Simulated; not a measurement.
# BeS: how the functional changes the phonons

BeS (space group F4̄3m, No. 216). Each set was computed at the lattice constants that its functional gives at zero pressure. Both runs share their settings: phonons by linear response on a 4 × 4 × 4 mesh of wavevectors (a plane-wave cutoff of 420 eV and 8 × 8 × 8 k-points).

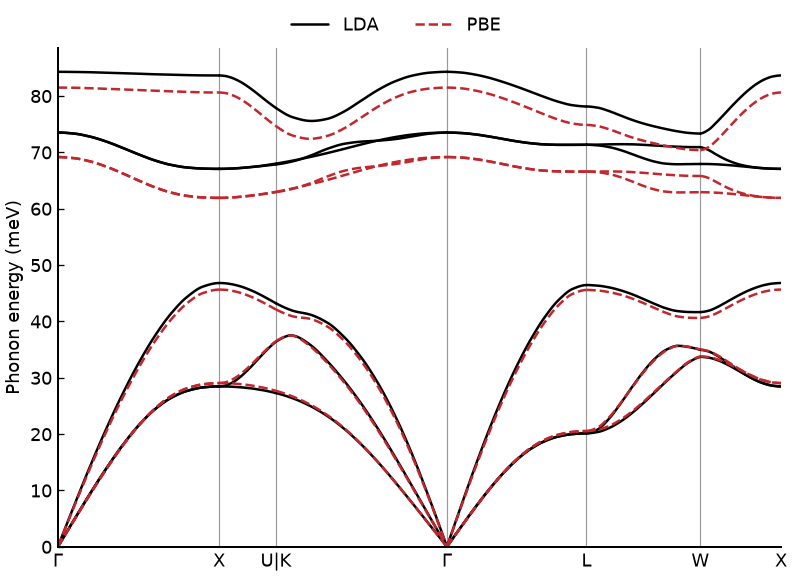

| functional | lattice constants | highest frequency on the path |
| --- | --- | --- |
| LDA | a = 4.796 Å | 84.3 meV |
| PBE | a = 4.876 Å | 81.5 meV |

LDA has the smaller cell and the higher top frequency, PBE the larger cell and the lower: 5.1 % more volume goes with a top frequency 3.3 % lower. At X the lowest branch lies at 28.5 meV (LDA) and 29.0 meV (PBE).

Measured cost of the runs behind these results (DFPT phonons, BeS, 2 atoms, k-mesh 8×8×8, cutoff 420 eV, q-mesh 4×4×4), on shared hosts:

| level | hardware | wall time |
| --- | --- | --- |
| LDA | 4 threads of Arm Neoverse V2 | 17 s |
| PBE | 2 threads of Arm Neoverse V2 | 43 s |
